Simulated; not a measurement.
C₇H₁₇InO: geometry relaxation (part 1 of 2)

- system: C₇H₁₇InO (InEt2(OiPr))
- method: RKS PBE0-D4/def2-SVP

The geometry: GFN2-xTB start. Figures and captions count atoms from 1; the log counts them from 0 in places.

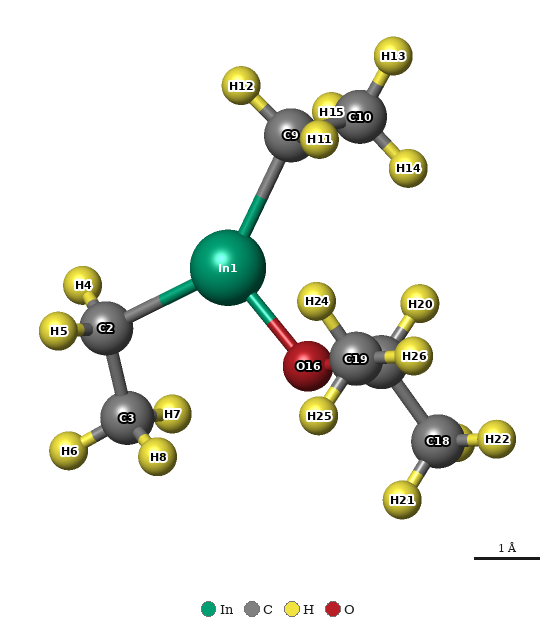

Fig. 1: The input geometry (ball-and-stick view, seen at a tilt; atoms are numbered from 1 in the order of the input). Sticks mark near contacts. Bond lengths as drawn: C–C 1.52 to 1.53 Å, C–H 1.09 to 1.11 Å, C–In 2.28 to 2.30 Å, C–O 1.39 Å and In–O 2.01 Å.

### Input
```yaml
crystal:
  periodic: [false, false, false]
  atoms:
    - {symbol: In, position_ang: [0.818410, 0.935790, 0.180020]}
    - {symbol: C, position_ang: [3.045960, 0.637050, 0.569790]}
    - {symbol: C, position_ang: [3.294490, -0.792040, 1.009090]}
    - {symbol: H, position_ang: [3.351890, 1.359720, 1.327170]}
    - {symbol: H, position_ang: [3.564170, 0.863820, -0.362890]}
    - {symbol: H, position_ang: [4.365250, -0.988310, 1.102360]}
    - {symbol: H, position_ang: [2.821750, -0.988120, 1.972390]}
    - {symbol: H, position_ang: [2.875180, -1.488100, 0.282260]}
    - {symbol: C, position_ang: [-0.809650, 2.564220, 0.187290]}
    - {symbol: C, position_ang: [-1.648760, 2.454770, 1.449460]}
    - {symbol: H, position_ang: [-1.418750, 2.393540, -0.702460]}
    - {symbol: H, position_ang: [-0.336170, 3.542160, 0.111860]}
    - {symbol: H, position_ang: [-2.465530, 3.181010, 1.434390]}
    - {symbol: H, position_ang: [-2.084170, 1.457490, 1.540220]}
    - {symbol: H, position_ang: [-1.044360, 2.643630, 2.338530]}
    - {symbol: O, position_ang: [0.050350, -0.890790, -0.155590]}
    - {symbol: C, position_ang: [-1.195690, -1.175180, -0.710150]}
    - {symbol: C, position_ang: [-1.563210, -2.626720, -0.387240]}
    - {symbol: C, position_ang: [-1.186550, -0.952110, -2.224790]}
    - {symbol: H, position_ang: [-1.975940, -0.521750, -0.274520]}
    - {symbol: H, position_ang: [-0.819170, -3.292710, -0.816790]}
    - {symbol: H, position_ang: [-2.543270, -2.870480, -0.789650]}
    - {symbol: H, position_ang: [-1.571690, -2.768910, 0.690700]}
    - {symbol: H, position_ang: [-0.935260, 0.091130, -2.435680]}
    - {symbol: H, position_ang: [-0.430550, -1.587470, -2.680980]}
    - {symbol: H, position_ang: [-2.158710, -1.181650, -2.654800]}
basis:
  gaussian: {orbitals: def2-SVP}
hamiltonian: {xc: pbe0, dispersion: d4}
scf: {lower_state_search: "off"}
output: {orbitals: {seedname: orbitals}}
relax: {f_tol: 0.03, max_steps: 70}
```

Machine: 4 threads of Arm Neoverse V1, 23 GiB of memory available, shared host.

Launched with:
```bash
dft run in.yaml --threads 4 --pin off --events-out ev --progress --plain --max-ram 6963MiB
```

### What the program printed
```
Functional definition: PBE0
  name "PBE0"
  cite "Adamo & Barone, J. Chem. Phys. 110, 6158 (1999) doi:10.1063/1.478522"
  cite "Perdew, Burke & Ernzerhof, Phys. Rev. Lett. 77, 3865 (1996) doi:10.1103/PhysRevLett.77.3865"
  parent pbe
  parameter a = 0.25
  parameter kappa = 0.804
  parameter beta = 0.06672455060314922
  exchange = (1 - a)*pbe_x(kappa = kappa, mu = beta*pi^2/3) + a*exact_x
  correlation = pbe_c(beta = beta)
these checks for a lower state are left out or cut short: stability, starts, cluster_reference, orbital_swaps, neighbouring_geometries, increment
2604 factors; integrals over basis functions are off by at most 3.3e-4 eV
mean field evaluation 1: about -14718.4141 eV, gradient 9.1e1 eV
mean field evaluation 2: about -14683.0766 eV, gradient 1.5e2 eV
mean field evaluation 4: about -14738.7151 eV, gradient 5.2e0 eV
mean field evaluation 8: about -14738.8506 eV, gradient 7.4e-1 eV
mean field evaluation 16: about -14738.8520 eV, gradient 1.7e-4 eV
mean field -14738.85196752 eV, -541.6428194535 hartree, gradient 6.9e-6 eV, S^2 0.000000; 0 other end points of the search recorded, 0 dependent functions left out
the calculation of the forces begins
reference -14738.85201060 eV, -541.6428210370 hartree; 44, 44 occupied and 179, 179 virtual orbitals, 2604 factors
relax step   1: F+E_penalty+E_count = -14739.34763161 eV  Δ(F+E_penalty+E_count) = +0.000e0 eV  max|allowed force component| = 1.272e0 eV/Å  Δτ_max = 0.0000 Å  (17 SCF iters, accepted)
these checks for a lower state are left out or cut short: stability, starts, cluster_reference, orbital_swaps, neighbouring_geometries, increment
2604 factors; integrals over basis functions are off by at most 3.4e-4 eV
mean field -14739.01394681 eV, -541.6487720828 hartree, gradient 2.1e-6 eV, S^2 0.000000; 0 other end points of the search recorded, 0 dependent functions left out
the calculation of the forces begins
reference -14739.01398988 eV, -541.6487736656 hartree; 44, 44 occupied and 179, 179 virtual orbitals, 2604 factors
relax step   2: F+E_penalty+E_count = -14739.51748203 eV  Δ(F+E_penalty+E_count) = -1.699e-1 eV  max|allowed force component| = 4.262e-1 eV/Å  Δτ_max = 0.1943 Å  (20 SCF iters, accepted)
these checks for a lower state are left out or cut short: stability, starts, cluster_reference, orbital_swaps, neighbouring_geometries, increment
2604 factors; integrals over basis functions are off by at most 3.4e-4 eV
mean field evaluation 32: about -14739.0544 eV, gradient 3.6e-4 eV
mean field -14739.05436468 eV, -541.6502574121 hartree, gradient 1.6e-6 eV, S^2 0.000000; 0 other end points of the search recorded, 0 dependent functions left out
the calculation of the forces begins
reference -14739.05440755 eV, -541.6502589875 hartree; 44, 44 occupied and 179, 179 virtual orbitals, 2604 factors
relax step   3: F+E_penalty+E_count = -14739.55776221 eV  Δ(F+E_penalty+E_count) = -4.028e-2 eV  max|allowed force component| = 1.271e-1 eV/Å  Δτ_max = 0.0790 Å  (20 SCF iters, accepted)
these checks for a lower state are left out or cut short: stability, starts, cluster_reference, orbital_swaps, neighbouring_geometries, increment
2604 factors; integrals over basis functions are off by at most 3.4e-4 eV
mean field -14739.05832975 eV, -541.6504031257 hartree, gradient 1.5e-6 eV, S^2 0.000000; 0 other end points of the search recorded, 0 dependent functions left out
the calculation of the forces begins
reference -14739.05837267 eV, -541.6504047030 hartree; 44, 44 occupied and 179, 179 virtual orbitals, 2604 factors
relax step   4: F+E_penalty+E_count = -14739.56105822 eV  Δ(F+E_penalty+E_count) = -3.296e-3 eV  max|allowed force component| = 7.547e-2 eV/Å  Δτ_max = 0.0345 Å  (21 SCF iters, accepted)
these checks for a lower state are left out or cut short: stability, starts, cluster_reference, orbital_swaps, neighbouring_geometries, increment
2604 factors; integrals over basis functions are off by at most 3.4e-4 eV
mean field -14739.05910227 eV, -541.6504315153 hartree, gradient 1.5e-6 eV, S^2 0.000000; 0 other end points of the search recorded, 0 dependent functions left out
the calculation of the forces begins
reference -14739.05914519 eV, -541.6504330926 hartree; 44, 44 occupied and 179, 179 virtual orbitals, 2604 factors
relax step   5: F+E_penalty+E_count = -14739.56191668 eV  Δ(F+E_penalty+E_count) = -8.585e-4 eV  max|allowed force component| = 2.443e-2 eV/Å  Δτ_max = 0.0206 Å  (21 SCF iters, accepted)
these checks for a lower state are left out or cut short: stability, starts, cluster_reference, orbital_swaps, neighbouring_geometries, increment
2604 factors; integrals over basis functions are off by at most 3.4e-4 eV
mean field -14739.05989389 eV, -541.6504606067 hartree, gradient 1.6e-6 eV, S^2 0.000000; 0 other end points of the search recorded, 0 dependent functions left out
the calculation of the forces begins
reference -14739.05993679 eV, -541.6504621834 hartree; 44, 44 occupied and 179, 179 virtual orbitals, 2604 factors
relax step   6: F+E_penalty+E_count = -14739.56278609 eV  Δ(F+E_penalty+E_count) = -8.694e-4 eV  max|allowed force component| = 3.792e-2 eV/Å  Δτ_max = 0.0419 Å  (20 SCF iters, accepted)
these checks for a lower state are left out or cut short: stability, starts, cluster_reference, orbital_swaps, neighbouring_geometries, increment
2604 factors; integrals over basis functions are off by at most 3.4e-4 eV
mean field -14739.06019841 eV, -541.6504717976 hartree, gradient 1.5e-6 eV, S^2 0.000000; 0 other end points of the search recorded, 0 dependent functions left out
the calculation of the forces begins
reference -14739.06024130 eV, -541.6504733738 hartree; 44, 44 occupied and 179, 179 virtual orbitals, 2604 factors
relax step   7: F+E_penalty+E_count = -14739.56313674 eV  Δ(F+E_penalty+E_count) = -3.506e-4 eV  max|allowed force component| = 3.065e-2 eV/Å  Δτ_max = 0.0302 Å  (21 SCF iters, accepted)
these checks for a lower state are left out or cut short: stability, starts, cluster_reference, orbital_swaps, neighbouring_geometries, increment
2604 factors; integrals over basis functions are off by at most 3.4e-4 eV
mean field evaluation 64: about -14739.0011 eV, gradient 8.1e-3 eV
mean field -14739.06033454 eV, -541.6504768004 hartree, gradient 1.5e-6 eV, S^2 0.000000; 0 other end points of the search recorded, 0 dependent functions left out
the calculation of the forces begins
reference -14739.06037740 eV, -541.6504783756 hartree; 44, 44 occupied and 179, 179 virtual orbitals, 2604 factors
relax step   8: F+E_penalty+E_count = -14739.56342860 eV  Δ(F+E_penalty+E_count) = -2.919e-4 eV  max|allowed force component| = 1.485e-2 eV/Å  Δτ_max = 0.0462 Å  (21 SCF iters, accepted)
```

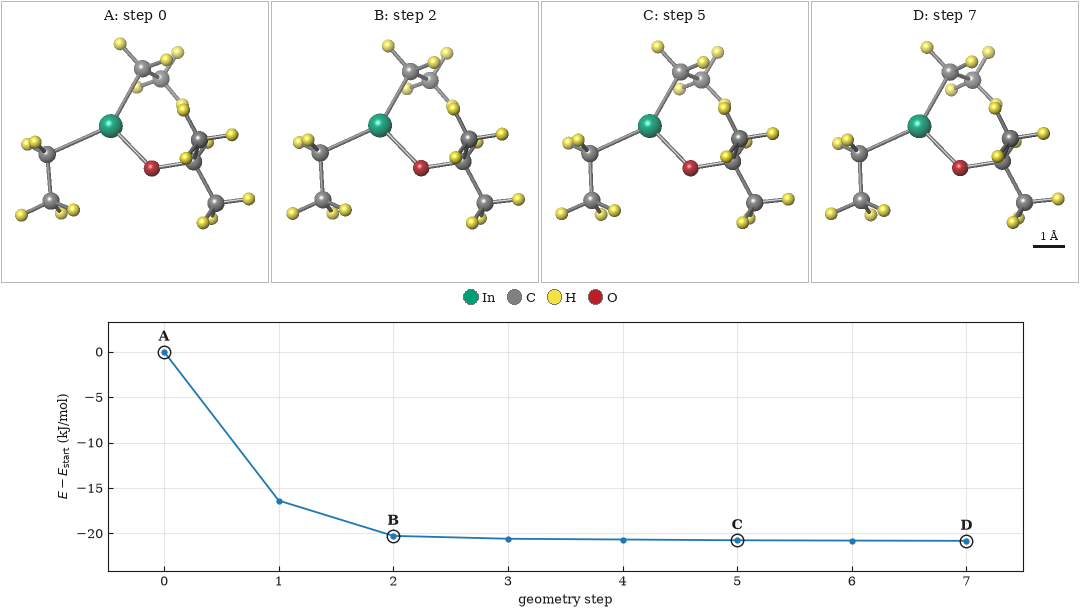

Fig. 2: Frames of the relaxation (ball-and-stick view, seen at a tilt) above the curves, on which the letters mark them (the first geometry is step 0 here and step 1 in the log).

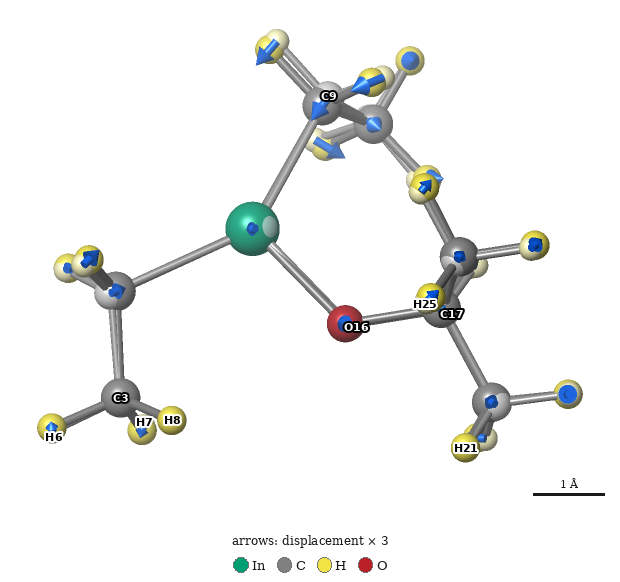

Fig. 3: Start (faint) and end (solid) with the displacements as blue arrows, magnified 3 times (ball-and-stick view, seen at a tilt). The two geometries are laid on each other by the best rigid fit. Over 7 geometry steps the energy falls by 20.8 kJ/mol. Largest force component: 1.3 eV/Å at the start, 0.015 eV/Å at the end. The largest move after the best rigid fit is that of H11, 0.20 Å. Largest moves by element: H 0.20 Å, C 0.14 Å, O 0.10 Å, In 0.06 Å. Distances before and after: In1–C9 2.303 → 2.172 Å, In1–C2 2.281 → 2.163 Å, In1–O16 2.010 → 2.031 Å, C10–H13 1.093 → 1.104 Å. Among the angles that change: In1–C9–C10 110.0° → 113.4°, In1–C2–C3 109.5° → 112.4°, H4–C2–H5 108.8° → 106.1°. (Atoms are counted from 1 in the order of the input.)

```
Total energy: -14739.56347147 eV, -541.6689667414 hartree
Atom 0 at     0.850131     0.957054     0.231659 Å, force    -0.001264    -0.005686    -0.010322 eV/Å
Atom 1 at     2.959806     0.651957     0.596693 Å, force    -0.004116     0.000223    -0.002204 eV/Å
Atom 2 at     3.279214    -0.782682     0.997233 Å, force     0.001648    -0.003021     0.001922 eV/Å
Atom 3 at     3.308481     1.379663     1.346609 Å, force     0.002568    -0.001102     0.001039 eV/Å
Atom 4 at     3.461371     0.922064    -0.348731 Å, force    -0.000366     0.000358     0.003095 eV/Å
Atom 5 at     4.367930    -0.950764     1.065325 Å, force    -0.000302     0.000815    -0.000371 eV/Å
Atom 6 at     2.850627    -1.038599     1.978945 Å, force    -0.000528     0.000190    -0.002569 eV/Å
Atom 7 at     2.869701    -1.507302     0.277740 Å, force     0.000849     0.000968     0.000862 eV/Å
Atom 8 at    -0.699953     2.478541     0.204361 Å, force    -0.002149     0.007706    -0.002219 eV/Å
Atom 9 at    -1.667812     2.377093     1.379608 Å, force     0.000563    -0.006071     0.006595 eV/Å
Atom 10 at    -1.232389     2.352019    -0.753071 Å, force     0.007561     0.004248     0.013585 eV/Å
Atom 11 at    -0.215762     3.467468     0.172293 Å, force    -0.009550    -0.009159     0.001484 eV/Å
Atom 12 at    -2.460743     3.142526     1.317850 Å, force     0.001633    -0.001131     0.000669 eV/Å
Atom 13 at    -2.171732     1.397724     1.418361 Å, force     0.009268     0.010707    -0.002476 eV/Å
Atom 14 at    -1.163524     2.520231     2.349428 Å, force    -0.006384    -0.002678    -0.014851 eV/Å
Atom 15 at     0.118262    -0.881617    -0.223946 Å, force    -0.013659     0.003706     0.000493 eV/Å
Atom 16 at    -1.165095    -1.144422    -0.704735 Å, force     0.009215     0.003498     0.003826 eV/Å
Atom 17 at    -1.539392    -2.573653    -0.339140 Å, force     0.000656    -0.009098     0.003742 eV/Å
Atom 18 at    -1.234581    -0.915766    -2.210970 Å, force    -0.000796    -0.000058    -0.006740 eV/Å
Atom 19 at    -1.919578    -0.471586    -0.234197 Å, force     0.001323    -0.001792    -0.002528 eV/Å
Atom 20 at    -0.826382    -3.274711    -0.801695 Å, force    -0.001450     0.002548     0.001268 eV/Å
Atom 21 at    -2.556099    -2.831856    -0.675805 Å, force     0.003473     0.003972     0.000354 eV/Å
Atom 22 at    -1.485250    -2.710548     0.751166 Å, force    -0.000003     0.001441    -0.003342 eV/Å
Atom 23 at    -0.997475     0.132995    -2.455950 Å, force     0.000292    -0.000445     0.001776 eV/Å
Atom 24 at    -0.496369    -1.556023    -2.720092 Å, force    -0.001419    -0.000437     0.002709 eV/Å
Atom 25 at    -2.233370    -1.139816    -2.618950 Å, force     0.002936     0.000297     0.004204 eV/Å
Dipole moment:     0.058183     0.498853     0.081690 e Å
Checks for a lower state left out: stability, starts, cluster_reference, orbital_swaps, neighbouring_geometries, increment
```

### Trajectory as extended XYZ (Å, eV, eV/Å), 8 frames, from step=1 to step=8
```
26
Properties=species:S:1:pos:R:3:forces:R:3 step=1 energy=-14739.34763
In    0.8184    0.9358    0.1800    0.3515   0.9882   0.1182
C     3.0460    0.6371    0.5698   -1.2717  -0.1213  -0.0192
C     3.2945   -0.7920    1.0091   -0.1622   0.3870  -0.1940
H     3.3519    1.3597    1.3272    0.1246   0.3078   0.1497
H     3.5642    0.8638   -0.3629    0.1112   0.1996  -0.3141
H     4.3652   -0.9883    1.1024    0.3578  -0.1475   0.0862
H     2.8218   -0.9881    1.9724   -0.0828  -0.2062   0.2938
H     2.8752   -1.4881    0.2823   -0.0800  -0.3601  -0.1190
C    -0.8096    2.5642    0.1873    0.7299  -0.9914   0.2963
C    -1.6488    2.4548    1.4495    0.3194  -0.0768  -0.3918
H    -1.4187    2.3935   -0.7025   -0.0829  -0.0377  -0.3274
H    -0.3362    3.5422    0.1119    0.2234   0.2990  -0.1349
H    -2.4655    3.1810    1.4344   -0.3037   0.2147   0.0972
H    -2.0842    1.4575    1.5402   -0.2229  -0.2453   0.1482
H    -1.0444    2.6436    2.3385    0.0661   0.0565   0.3584
O     0.0503   -0.8908   -0.1556    0.0364  -0.3102  -0.0470
C    -1.1957   -1.1752   -0.7101    0.1093  -0.3976  -0.1917
C    -1.5632   -2.6267   -0.3872    0.1471   0.8435  -0.0324
C    -1.1865   -0.9521   -2.2248    0.0230   0.1379   0.7896
H    -1.9759   -0.5218   -0.2745   -0.1980   0.1018   0.0354
H    -0.8192   -3.2927   -0.8168    0.3157  -0.3171  -0.1846
H    -2.5433   -2.8705   -0.7896   -0.4307  -0.1937  -0.1471
H    -1.5717   -2.7689    0.6907   -0.0187  -0.1135   0.4266
H    -0.9353    0.0911   -2.4357    0.0139   0.2871  -0.1809
H    -0.4305   -1.5875   -2.6810    0.3112  -0.2653  -0.2237
H    -2.1587   -1.1817   -2.6548   -0.3868  -0.0393  -0.2917
```

Timing: the PBE0-D4/def2-SVP relaxation behind this (26 atoms in its input) took 61 s of wall time on 4 threads of Arm Neoverse V1. The machine was shared, and the program was a development build.
